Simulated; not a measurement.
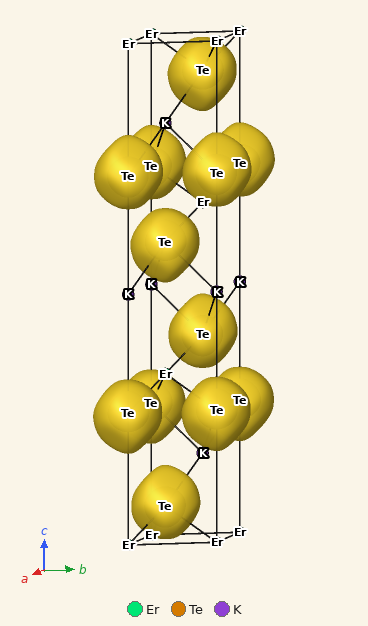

*KErTe$_{2}$. Isosurface of the ELF at 0.55 (yellow), seen slightly off an axis. Core shells and regions of very low density are left out. Sticks mark near contacts.*

Space group R-3m; the SCF solution may not be the lowest one; no Hubbard U on the f states and no spin–orbit coupling; the program warned that a lower state may break the symmetry and an open shell was started evenly filled; spin-polarised.

Theory: Kohn-Sham DFT of a periodic cell, PBEsol, built-in PAW.

In a PAW calculation such maps are meaningful between the atoms, not at the nuclei.

```
Er Te K
1.0
     4.41000    0.00000    0.00000
    -2.20500    3.81917    0.00000
     0.00000    0.00000   24.27000
Er Te K
3 6 3
Cartesian
  0.0000 0.0000 0.0000
  2.2050 1.2730 8.0899
  0.0000 2.5461 16.1801
  2.2050 1.2730 1.6940
  0.0000 2.5461 9.7842
  0.0000 0.0000 17.8741
  0.0000 0.0000 6.3959
  2.2050 1.2730 14.4858
  0.0000 2.5461 22.5760
  0.0000 2.5461 4.0451
  0.0000 0.0000 12.1350
  2.2050 1.2730 20.2249
```

> Describe the localisation domains.

The ELF exceeds this value in six regions wrapped around Te (the valence shell of each), counted in one cell of 12 atoms. Regions shared between cells count once. Along the contacts the grid gives the following. Er–Te (3.06 Å): the ELF peaks at about 0.70 in the valence shell of Te, 1.3 Å from its nucleus, and is about 0.45 at the midpoint. K–Te (3.47 Å): the ELF peaks at about 0.75 in the valence shell of Te, 1.3 Å from its nucleus, and drops to about 0.05 between the two atoms; no shared electron pair shows on this line.

Run time: the PBEsol single point behind this (4 atoms in its input) took 1.9 min of wall time on 2 threads of Intel Xeon Platinum 8488C (Sapphire Rapids), with a peak memory of 1.2 GiB. Command: `dft run input.yaml --threads 2 --pin off --max-ram 5632MiB --backend cpu --events-out ev --progress --plain --runs-dir out`. The host was shared, and the program was a development build.
